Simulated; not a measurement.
**Geometry relaxation, with input and output: Ba2N (part 1 of 2)**

Ba2N (R-3m, 3 atoms in the cell), computed with DFT PBE, scalar-relativistic, plane waves, PAW, no spin polarisation.

The structure derives from an entry of the Crystallography Open Database. Figures and captions count atoms from 1; the log counts them from 0 in places.

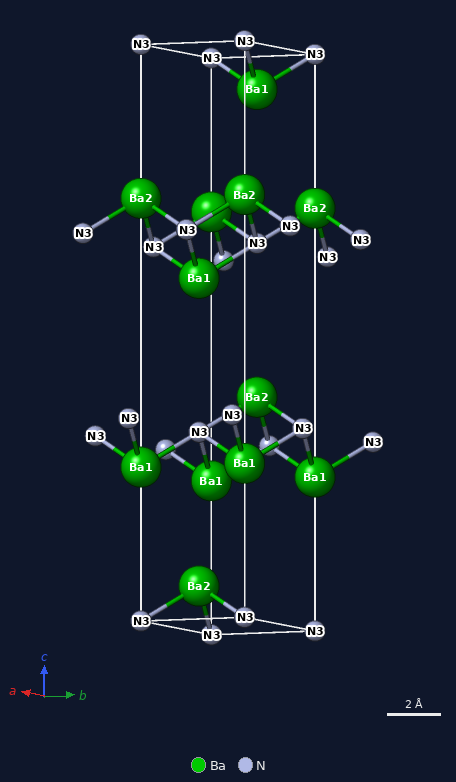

The starting structure (ball-and-stick view of the cell 3 times as large as that of the calculation, set on its symmetry axes, seen at an oblique angle; bonded neighbours outside the cell are drawn too; atoms are numbered from 1 in the order of the input). An atom can appear more than once, as a periodic image.

**The input**
```yaml
crystal:
  lattice:
    - [2.0020283763, 1.155871622, 7.3841209105]
    - [-2.0020283763, 1.155871622, 7.3841209105]
    - [0.0, -2.3117432439, 7.3841209105]
  atoms:
    - { symbol: Ba, position: [0.2669, 0.2669, 0.2669] }
    - { symbol: Ba, position: [0.7331, 0.7331, 0.7331] }
    - { symbol: "N", position: [0.0, 0.0, 0.0] }
basis:
  ecutwfc: 420
  ecutrho_ratio: 4
kpoints:
  mp_grid: { grid: [10, 10, 10] }
hamiltonian:
  xc: pbe
scf:
  occupations: { method: gaussian, width: 0.05 }
output:
  forces: true
  stress: true
  eigenvalues: true
relax:
  f_tol: 0.01
  max_steps: 60
  cell: { stress_tol: 0.04 }
```

Launched with:
```bash
dft run input.yaml --threads 8 --pin off --max-ram 15360MiB --backend cpu --events-out ev --progress --plain --runs-dir out
```

**What the program printed**
```
basis.fft_grid_basis auto: the FFT boxes are laid along the combinations [[1, 0, -1], [0, 1, -1], [0, 0, 1]] of the cell's own vectors, 4.004, 4.004 and 7.738 Å long. The dense box has 27×27×54 points. Along the cell's own vectors, as sized, it would have 54×54×54, 4.00 times as many. Of the 12 symmetry operations that the crystal satisfies within crystal.symmetry.tolerance (time reversal apart; of a slab, those that keep its plane) the dense box along the cell's own vectors carries 12, and the one as laid loses 8 of those. basis.fft_grid_basis: typed keeps the cell's own vectors: state it where this run's energies or levels are differenced outside the engine with another run's, or held beside a run that keeps those vectors.
Engine: dft, aarch64-unknown-linux-gnu
Pseudopotentials: kind: paw
Pseudopotential: Ba, paw, valence charge 10, recommended cutoff 420 eV (normal), Ba.paw
Pseudopotential: N, paw, valence charge 5, recommended cutoff 420 eV (normal), N.paw
Functional definition: PBE
  parameter kappa = 0.804
  parameter beta = 0.06672455060314922
  exchange = pbe_x(kappa = kappa, mu = beta*pi^2/3)
  correlation = pbe_c(beta = beta)
Crystal: 3 atoms, lattice volume = 102.525 Å³
Basis set: ecut = 420 eV, 1999 PW (Γ), FFT grids on a1−a3, a2−a3, a3, exchange–correlation on 54×54×108 points (8 copies of the dense FFT grid, shifted against one another)
Bands: 17, of which v1, the nominal top of the filled ones, is band 13 counted from 1 (12 counted from 0)
Symmetry: 12 space group operations
Space group: R-3m (ITA 166), of the structure as read, at distance tolerance 4.7e-5 Å
k-points: 116 of 1000
Non-local potential: Ba, projectors of the file, l = 0: 3, l = 1: 2, l = 2: 2, l = 3: 2
Non-local potential: N, projectors of the file, l = 0: 2, l = 1: 2, l = 2: 1
PAW form: soft (Blöchl's): semilocal exchange-correlation on the pseudo side does not see the compensation charge
PAW one-centre angular grid: Ba, 194 points (default); XC on 64 Gauss nodes
PAW one-centre angular grid: N, 110 points (default); XC on 64 Gauss nodes
Initial density: superposition of atomic densities (neutral atoms: chi_scale 0, normalization atom), corrected by the library's trained network
Initial wavefunctions: pseudopotential atomic-orbital guess
Functional: x = pbe(κ = 0.804, μ = 0.2195149727645171), c = pbe(β = 0.06672455060314922)
SCF iter   1: F=—  HF=-12284.401187 eV  |F-HF|=—  |Δ(HF+E_count)|=         —  Δρ=4.47e-3  dr2=5.20e-2  ethr=1.77e-3  ⟨swp⟩=7.2  Hψ=12530  notcnv=0
preconditioner: auto → Kerker (q_TF=auto, 2.156 Å⁻¹)  [metal: Δε(μ)=0.028 eV  Ē_g=11.008 eV  σ=0.050 eV  W_gap=0.29  n_scr=22 (ndim 8)  ℏωp=16.8 eV  f_vac=0.000  D(μ)=3.53/eV (n_scr^D=28)]
SCF iter   2: F=—  HF=-12284.394213 eV  |F-HF|=—  |Δ(HF+E_count)|=   6.97e-3  Δρ=2.45e-3  dr2=1.00e-2  ethr=2.08e-4  ⟨swp⟩=2.1  Hψ=3752  notcnv=0  defer=24
SCF iter   3: F=—  HF=-12284.393088 eV  |F-HF|=—  |Δ(HF+E_count)|=   1.12e-3  Δρ=9.33e-4  dr2=6.40e-3  ethr=4.02e-5  ⟨swp⟩=2.0  Hψ=2285  notcnv=0  defer=24
SCF iter   4: F=—  HF=-12284.392160 eV  |F-HF|=—  |Δ(HF+E_count)|=   9.28e-4  Δρ=3.72e-4  dr2=8.59e-4  ethr=2.56e-5  ⟨swp⟩=1.6  Hψ=2037  notcnv=0  defer=24
SCF iter   5: F=—  HF=-12284.392018 eV  |F-HF|=—  |Δ(HF+E_count)|=   1.41e-4  Δρ=1.30e-4  dr2=6.15e-5  ethr=3.44e-6  ⟨swp⟩=2.1  Hψ=2425  notcnv=0  defer=24
SCF iter   6: F=—  HF=-12284.392017 eV  |F-HF|=—  |Δ(HF+E_count)|=   1.01e-6  Δρ=3.10e-5  dr2=3.68e-6  ethr=2.46e-7  ⟨swp⟩=2.5  Hψ=2794  notcnv=0  defer=24
SCF iter   7: F=—  HF=-12284.392017 eV  |F-HF|=—  |Δ(HF+E_count)|=   1.53e-7  Δρ=8.04e-6  dr2=1.30e-7  ethr=1.47e-8  ⟨swp⟩=2.6  Hψ=3091  notcnv=0  defer=24
SCF iter   8: F=-12284.392017 eV  HF=-12284.392017 eV  |F-HF|=5.16e-9  |Δ(HF+E_count)|=   6.29e-8  Δρ=2.14e-6  dr2=9.70e-9  ethr=4.00e-10  ⟨swp⟩=6.4  Hψ=10306  notcnv=0
SCF 1 converged in 8 iterations: F = -12284.392017 eV  dr2 = 9.70e-9
  greatest PAW one-centre occupation: 0.957 electrons in one spin orbital (limit 2), on the Ba atom at site 1 (counted from 0), in its partial waves of l = 0
relax step   1: F+E_penalty+E_count = -12284.39201738 eV  Δ(F+E_penalty+E_count) = +0.000e0 eV  max|allowed force component| = 1.102e-1 eV/Å  Δτ_max = 0.0000 Å  P = +0.872 GPa  Ω = 102.525 Å³  (8 SCF iters, dr2 threshold 1.00e-7 eV, accepted)
Crystal: 3 atoms, lattice volume = 106.231 Å³
Basis set: ecut = 420 eV, 2077 PW (Γ), FFT grids on a1−a3, a2−a3, a3, exchange–correlation on 54×54×108 points (8 copies of the dense FFT grid, shifted against one another)
Initial density: handed on by an earlier stage of this run
Initial wavefunctions: those handed on with the density
iter 1 solved again at ethr=1.44e-3 eV; its pass at ethr=3.10e-3 eV (dr2=3.60e-1 eV) is discarded
SCF iter   1: F=—  HF=-12284.390147 eV  |F-HF|=—  |Δ(HF+E_count)|=         —  Δρ=1.09e-2  dr2=3.55e-1  ethr=1.44e-3  ⟨swp⟩=1.0  Hψ=14991  notcnv=0
preconditioner: auto → Kerker (q_TF=auto, 2.144 Å⁻¹)  [metal: Δε(μ)=0.013 eV  Ē_g=10.847 eV  σ=0.050 eV  W_gap=0.14  n_scr=22 (ndim 8)  ℏωp=16.5 eV  f_vac=0.000  D(μ)=2.23/eV (n_scr^D=16)]
SCF iter   2: F=—  HF=-12284.357048 eV  |F-HF|=—  |Δ(HF+E_count)|=   3.31e-2  Δρ=6.43e-3  dr2=6.17e-2  ethr=1.42e-3  ⟨swp⟩=2.1  Hψ=2895  notcnv=0
SCF iter   3: F=—  HF=-12284.348314 eV  |F-HF|=—  |Δ(HF+E_count)|=   8.73e-3  Δρ=1.91e-3  dr2=3.49e-2  ethr=2.47e-4  ⟨swp⟩=2.1  Hψ=3299  notcnv=0
SCF iter   4: F=—  HF=-12284.341929 eV  |F-HF|=—  |Δ(HF+E_count)|=   6.39e-3  Δρ=8.02e-4  dr2=7.63e-3  ethr=1.40e-4  ⟨swp⟩=1.9  Hψ=2448  notcnv=0
SCF iter   5: F=—  HF=-12284.340253 eV  |F-HF|=—  |Δ(HF+E_count)|=   1.68e-3  Δρ=1.72e-4  dr2=2.01e-4  ethr=3.05e-5  ⟨swp⟩=2.6  Hψ=3425  notcnv=0
SCF iter   6: F=—  HF=-12284.340234 eV  |F-HF|=—  |Δ(HF+E_count)|=   1.81e-5  Δρ=5.95e-5  dr2=6.57e-6  ethr=8.04e-7  ⟨swp⟩=2.6  Hψ=3092  notcnv=0
SCF iter   7: F=—  HF=-12284.340238 eV  |F-HF|=—  |Δ(HF+E_count)|=   3.40e-6  Δρ=1.59e-5  dr2=5.70e-7  ethr=2.63e-8  ⟨swp⟩=2.7  Hψ=3458  notcnv=0
SCF iter   8: F=-12284.340238 eV  HF=-12284.340238 eV  |F-HF|=1.81e-8  |Δ(HF+E_count)|=   3.20e-7  Δρ=4.33e-6  dr2=4.09e-8  ethr=1.20e-9  ⟨swp⟩=7.2  Hψ=11032  notcnv=0
SCF 2 converged in 8 iterations: F = -12284.340238 eV  dr2 = 4.09e-8
relax step   2: F+E_penalty+E_count = -12284.34023814 eV  Δ(F+E_penalty+E_count) = +5.178e-2 eV  max|allowed force component| = 7.145e-1 eV/Å  Δτ_max = 0.0646 Å  P = -1.271 GPa  Ω = 106.231 Å³  energy of the carried Pulay correction = -1.963e-3 eV  (8 SCF iters, dr2 threshold 3.00e-7 eV, rejected (line search))
Crystal: 3 atoms, lattice volume = 104.726 Å³
Basis set: ecut = 420 eV, 2035 PW (Γ), FFT grids on a1−a3, a2−a3, a3, exchange–correlation on 54×54×108 points (8 copies of the dense FFT grid, shifted against one another)
iter 1 solved again at ethr=8.49e-4 eV; its pass at ethr=3.10e-3 eV (dr2=2.12e-1 eV) is discarded
SCF iter   1: F=—  HF=-12284.434208 eV  |F-HF|=—  |Δ(HF+E_count)|=         —  Δρ=8.33e-3  dr2=2.17e-1  ethr=8.49e-4  ⟨swp⟩=1.0  Hψ=14659  notcnv=0
preconditioner: auto → Kerker (q_TF=auto, 2.149 Å⁻¹)  [metal: Δε(μ)=0.013 eV  Ē_g=11.161 eV  σ=0.050 eV  W_gap=0.15  n_scr=22 (ndim 8)  ℏωp=16.6 eV  f_vac=0.000  D(μ)=4.22/eV (n_scr^D=36)]
SCF iter   2: F=—  HF=-12284.410316 eV  |F-HF|=—  |Δ(HF+E_count)|=   2.39e-2  Δρ=4.20e-3  dr2=4.18e-2  ethr=8.49e-4  ⟨swp⟩=2.3  Hψ=2881  notcnv=0
SCF iter   3: F=—  HF=-12284.405274 eV  |F-HF|=—  |Δ(HF+E_count)|=   5.04e-3  Δρ=1.69e-3  dr2=2.61e-2  ethr=1.67e-4  ⟨swp⟩=2.0  Hψ=3091  notcnv=0
SCF iter   4: F=—  HF=-12284.399977 eV  |F-HF|=—  |Δ(HF+E_count)|=   5.30e-3  Δρ=5.08e-4  dr2=5.51e-4  ethr=1.04e-4  ⟨swp⟩=3.6  Hψ=3569  notcnv=0
SCF iter   5: F=—  HF=-12284.399937 eV  |F-HF|=—  |Δ(HF+E_count)|=   4.00e-5  Δρ=9.86e-5  dr2=1.64e-5  ethr=2.20e-6  ⟨swp⟩=2.6  Hψ=3288  notcnv=0
SCF iter   6: F=—  HF=-12284.399951 eV  |F-HF|=—  |Δ(HF+E_count)|=   1.37e-5  Δρ=3.34e-5  dr2=1.75e-6  ethr=6.55e-8  ⟨swp⟩=2.4  Hψ=3099  notcnv=0
SCF iter   7: F=—  HF=-12284.399952 eV  |F-HF|=—  |Δ(HF+E_count)|=   1.42e-6  Δρ=8.62e-6  dr2=1.25e-7  ethr=6.98e-9  ⟨swp⟩=2.6  Hψ=3296  notcnv=0
SCF iter   8: F=—  HF=-12284.399952 eV  |F-HF|=—  |Δ(HF+E_count)|=   1.03e-7  Δρ=2.12e-6  dr2=9.14e-9  ethr=5.02e-10  ⟨swp⟩=2.8  Hψ=3320  notcnv=0
SCF iter   9: F=—  HF=-12284.399952 eV  |F-HF|=—  |Δ(HF+E_count)|=   5.10e-9  Δρ=6.80e-7  dr2=8.87e-10  ethr=3.66e-11  ⟨swp⟩=2.4  Hψ=2897  notcnv=0
SCF iter  10: F=-12284.399952 eV  HF=-12284.399952 eV  |F-HF|=1.82e-11  |Δ(HF+E_count)|=  5.66e-10  Δρ=1.25e-7  dr2=1.86e-11  ethr=1.00e-12  ⟨swp⟩=5.4  Hψ=10695  notcnv=0
the search or the solves at the SCF's close seem to have found levels that the self-consistency loop had missed (the run counts 1). By its estimate they hold under 1e-12 electrons; where the run keeps them, the occupations were computed again with them
SCF 3 converged in 10 iterations: F = -12284.399952 eV  dr2 = 1.86e-11
relax step   3: F+E_penalty+E_count = -12284.39995209 eV  Δ(F+E_penalty+E_count) = -7.935e-3 eV  max|allowed force component| = 2.677e-3 eV/Å  Δτ_max = 0.0042 Å  P = +0.235 GPa  Ω = 104.726 Å³  energy of the carried Pulay correction = -1.174e-3 eV  (10 SCF iters, accepted)
Crystal: 3 atoms, lattice volume = 106.270 Å³
iter 1 solved again at ethr=2.24e-6 eV; its pass at ethr=3.10e-3 eV (dr2=5.61e-4 eV) is discarded
SCF iter   1: F=—  HF=-12284.400933 eV  |F-HF|=—  |Δ(HF+E_count)|=         —  Δρ=7.60e-4  dr2=5.82e-4  ethr=2.24e-6  ⟨swp⟩=2.5  Hψ=15516  notcnv=0
preconditioner: auto → Kerker (q_TF=auto, 2.144 Å⁻¹)  [metal: Δε(μ)=0.012 eV  Ē_g=11.054 eV  σ=0.050 eV  W_gap=0.13  n_scr=22 (ndim 8)  ℏωp=16.5 eV  f_vac=0.000  D(μ)=3.67/eV (n_scr^D=30)]
SCF iter   2: F=—  HF=-12284.400966 eV  |F-HF|=—  |Δ(HF+E_count)|=   3.36e-5  Δρ=4.59e-4  dr2=2.15e-4  ethr=2.24e-6  ⟨swp⟩=1.0  Hψ=1972  notcnv=0
SCF iter   3: F=—  HF=-12284.401039 eV  |F-HF|=—  |Δ(HF+E_count)|=   7.22e-5  Δρ=2.40e-4  dr2=7.72e-5  ethr=8.61e-7  ⟨swp⟩=3.0  Hψ=3475  notcnv=0
SCF iter   4: F=—  HF=-12284.401034 eV  |F-HF|=—  |Δ(HF+E_count)|=   4.40e-6  Δρ=6.76e-5  dr2=9.86e-6  ethr=3.09e-7  ⟨swp⟩=2.0  Hψ=2466  notcnv=0
SCF iter   5: F=—  HF=-12284.401036 eV  |F-HF|=—  |Δ(HF+E_count)|=   2.15e-6  Δρ=2.04e-5  dr2=9.22e-7  ethr=3.94e-8  ⟨swp⟩=3.0  Hψ=3245  notcnv=0
SCF iter   6: F=—  HF=-12284.401036 eV  |F-HF|=—  |Δ(HF+E_count)|=   1.62e-8  Δρ=1.16e-5  dr2=3.93e-7  ethr=1.20e-9  ⟨swp⟩=6.1  Hψ=10334  notcnv=0
SCF iter   7: F=-12284.401036 eV  HF=-12284.401036 eV  |F-HF|=1.35e-8  |Δ(HF+E_count)|=   5.73e-8  Δρ=2.47e-6  dr2=1.84e-8  ethr=1.20e-9  ⟨swp⟩=4.1  Hψ=7028  notcnv=0
SCF 4 converged in 7 iterations: F = -12284.401036 eV  dr2 = 1.84e-8
relax step   4: F+E_penalty+E_count = -12284.40103629 eV  Δ(F+E_penalty+E_count) = -1.084e-3 eV  max|allowed force component| = 1.343e-2 eV/Å  Δτ_max = 0.0148 Å  P = -0.004 GPa  Ω = 106.270 Å³  energy of the carried Pulay correction = -1.983e-3 eV  (7 SCF iters, dr2 threshold 3.00e-7 eV, accepted)
Crystal: 3 atoms, lattice volume = 106.167 Å³
iter 1 solved again at ethr=5.35e-7 eV; its pass at ethr=3.10e-3 eV (dr2=1.34e-4 eV) is discarded
SCF iter   1: F=—  HF=-12284.401178 eV  |F-HF|=—  |Δ(HF+E_count)|=         —  Δρ=1.87e-4  dr2=1.24e-4  ethr=5.35e-7  ⟨swp⟩=2.2  Hψ=13263  notcnv=0
preconditioner: auto → Kerker (q_TF=auto, 2.144 Å⁻¹)  [metal: Δε(μ)=0.009 eV  Ē_g=11.045 eV  σ=0.050 eV  W_gap=0.11  n_scr=22 (ndim 8)  ℏωp=16.5 eV  f_vac=0.000  D(μ)=3.65/eV (n_scr^D=30)]
SCF iter   2: F=—  HF=-12284.401164 eV  |F-HF|=—  |Δ(HF+E_count)|=   1.34e-5  Δρ=1.06e-4  dr2=2.93e-5  ethr=4.98e-7  ⟨swp⟩=2.0  Hψ=2277  notcnv=0
SCF iter   3: F=—  HF=-12284.401165 eV  |F-HF|=—  |Δ(HF+E_count)|=   8.73e-7  Δρ=5.54e-5  dr2=1.79e-5  ethr=1.17e-7  ⟨swp⟩=2.0  Hψ=2402  notcnv=0
SCF iter   4: F=—  HF=-12284.401162 eV  |F-HF|=—  |Δ(HF+E_count)|=   3.17e-6  Δρ=1.71e-5  dr2=6.74e-7  ethr=7.17e-8  ⟨swp⟩=2.8  Hψ=3064  notcnv=0
SCF iter   5: F=—  HF=-12284.401162 eV  |F-HF|=—  |Δ(HF+E_count)|=   2.10e-7  Δρ=4.14e-6  dr2=2.89e-8  ethr=2.70e-9  ⟨swp⟩=2.6  Hψ=3313  notcnv=0
SCF iter   6: F=-12284.401162 eV  HF=-12284.401162 eV  |F-HF|=7.71e-10  |Δ(HF+E_count)|=   1.06e-8  Δρ=1.13e-6  dr2=2.71e-9  ethr=5.48e-11  ⟨swp⟩=5.7  Hψ=9084  notcnv=0
SCF 5 converged in 6 iterations: F = -12284.401162 eV  dr2 = 2.71e-9
relax step   5: F+E_penalty+E_count = -12284.40116162 eV  Δ(F+E_penalty+E_count) = -1.253e-4 eV  max|allowed force component| = 3.992e-4 eV/Å  Δτ_max = 0.0012 Å  P = +0.002 GPa  Ω = 106.167 Å³  energy of the carried Pulay correction = -1.930e-3 eV  (6 SCF iters, dr2 threshold 1.37e-8 eV, accepted)
Initial wavefunctions: pseudopotential atomic-orbital guess (no wavefunctions were taken with the density)
iter 1 solved again at ethr=1.52e-6 eV; its pass at ethr=3.10e-3 eV (dr2=3.80e-4 eV) is discarded
SCF iter   1: F=—  HF=-12284.403594 eV  |F-HF|=—  |Δ(HF+E_count)|=         —  Δρ=1.03e-4  dr2=2.40e-6  ethr=1.52e-6  ⟨swp⟩=2.9  Hψ=17170  notcnv=0
preconditioner: auto → Kerker (q_TF=auto, 2.144 Å⁻¹)  [metal: Δε(μ)=0.011 eV  Ē_g=11.048 eV  σ=0.050 eV  W_gap=0.12  n_scr=22 (ndim 8)  ℏωp=16.5 eV  f_vac=0.000  D(μ)=3.66/eV (n_scr^D=30)]
SCF iter   2: F=—  HF=-12284.403605 eV  |F-HF|=—  |Δ(HF+E_count)|=   1.16e-5  Δρ=5.30e-5  dr2=1.09e-6  ethr=9.60e-9  ⟨swp⟩=2.0  Hψ=3234  notcnv=0
SCF iter   3: F=—  HF=-12284.403607 eV  |F-HF|=—  |Δ(HF+E_count)|=   1.57e-6  Δρ=2.77e-5  dr2=9.87e-8  ethr=4.36e-9  ⟨swp⟩=2.0  Hψ=2332  notcnv=0
SCF iter   4: F=—  HF=-12284.403608 eV  |F-HF|=—  |Δ(HF+E_count)|=   5.96e-7  Δρ=1.15e-5  dr2=1.76e-8  ethr=3.95e-10  ⟨swp⟩=2.0  Hψ=3126  notcnv=0
SCF iter   5: F=—  HF=-12284.403608 eV  |F-HF|=—  |Δ(HF+E_count)|=   1.18e-7  Δρ=2.38e-6  dr2=8.41e-10  ethr=7.04e-11  ⟨swp⟩=2.0  Hψ=3204  notcnv=0
SCF iter   6: F=—  HF=-12284.403608 eV  |F-HF|=—  |Δ(HF+E_count)|=   5.20e-9  Δρ=2.39e-7  dr2=2.97e-11  ethr=3.37e-12  ⟨swp⟩=2.0  Hψ=3317  notcnv=0
SCF iter   7: F=-12284.403608 eV  HF=-12284.403608 eV  |F-HF|=0.00e0  |Δ(HF+E_count)|=  4.18e-11  Δρ=3.54e-8  dr2=4.56e-12  ethr=1.00e-12  ⟨swp⟩=5.1  Hψ=8412  notcnv=0
SCF 6 converged in 7 iterations: F = -12284.403608 eV  dr2 = 4.56e-12
```

Timing: the PBE cell relaxation behind this (3 atoms in its input) took 14 s of wall time on 8 threads of Arm Neoverse V2, with a peak memory of 0.59 GiB. The host was shared with other jobs. The program was a development build.
